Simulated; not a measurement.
# Relaxation around Br on the S site in Al₂HgS₄

Br on the S site in Al₂HgS₄, a crystal with space group I4̄: charge state −1, in a supercell of 56 atoms. The atoms were relaxed with PBEsol.

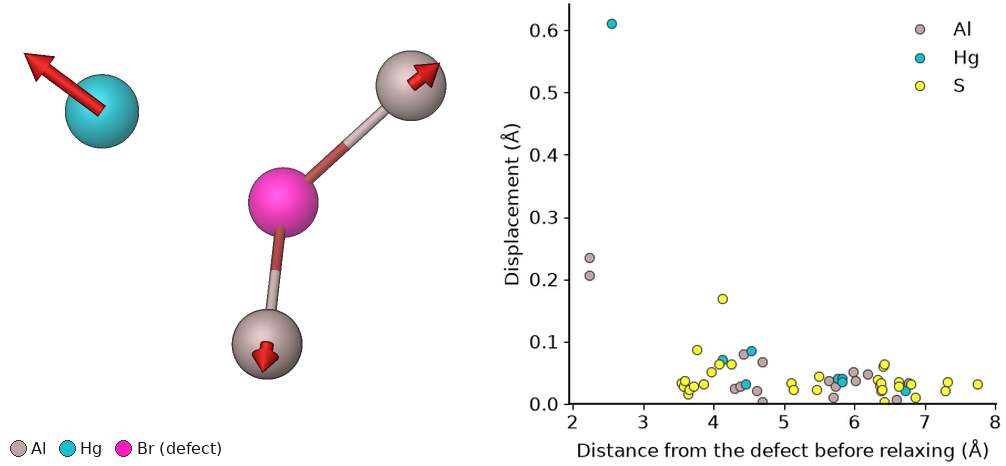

Left: the surroundings of the defect before relaxing, with arrows 2 times as long as the displacements. Right: how far each other atom moves.

The nearest neighbours of the Br atom are two Al. Their distance from it grows from 2.24 to 2.48 Å on average. The largest displacement of another atom is 0.61 Å; beyond 5.5 Å, half the shortest distance between a defect and its periodic image, no atom moves by more than 0.07 Å.

The run (relaxation of atoms, PBEsol, Al16Hg8S31Br, 56 atoms, charge -1, k-mesh 1×1×1, cutoff 420 eV) took 23 s on 4 threads of AMD EPYC 9R45 (Zen 5), shared host.
